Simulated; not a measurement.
# The band structure of SrO

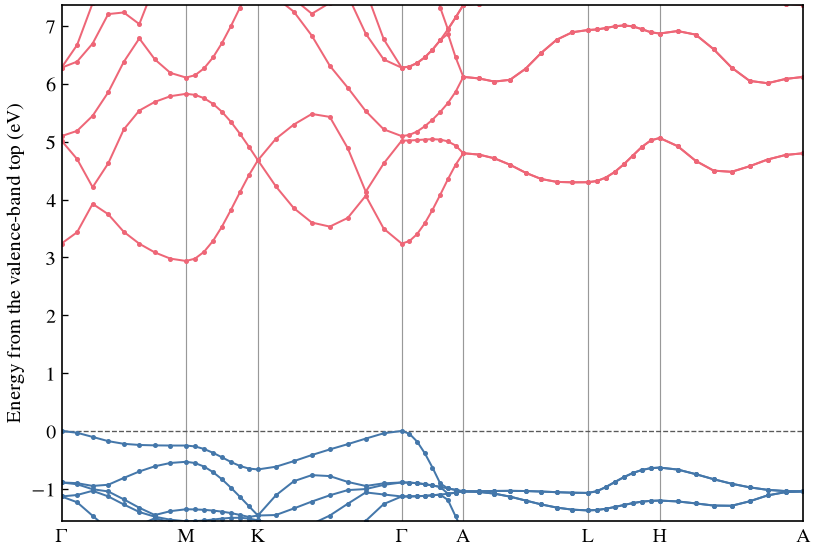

SrO in the hexagonal space group P6₃/mmc, with a = 3.478 Å and c = 6.086 Å. The bands below were calculated with the LDA functional (a plane-wave cutoff of 420 eV and 9 × 9 × 4 k-points). Dots are the computed points. Zero is the top of the valence band.

Along this path the valence-band top lies at Γ and the conduction-band bottom at M. The gap between them is 2.94 eV and indirect; the smallest vertical gap is 3.19 eV, at M. Gaps from LDA tend to fall short of measured ones, often by a third or more. This is not the usual form of SrO, which has the space group Fm3̄m.

| point | highest filled (eV) | lowest empty (eV) | difference (eV) |
| --- | --- | --- | --- |
| Γ | 0.00 | 3.24 | 3.24 |
| M | −0.25 | 2.94 | 3.19 |
| K | −0.66 | 4.68 | 5.34 |
| A | −1.04 | 4.80 | 5.84 |
| L | −1.07 | 4.30 | 5.37 |
| H | −0.63 | 5.06 | 5.70 |

Measured cost of the runs behind these results (LDA, SrO, 4 atoms, k-mesh 9×9×4, cutoff 420 eV), all on 2 threads of Arm Neoverse V2, shared host:

| run | dense mesh | wall time |
| --- | --- | --- |
| cell relaxation | – | 5.1 s |
| SCF, dense-mesh levels and bands, from a saved state | 24×24×10 | 13 s |
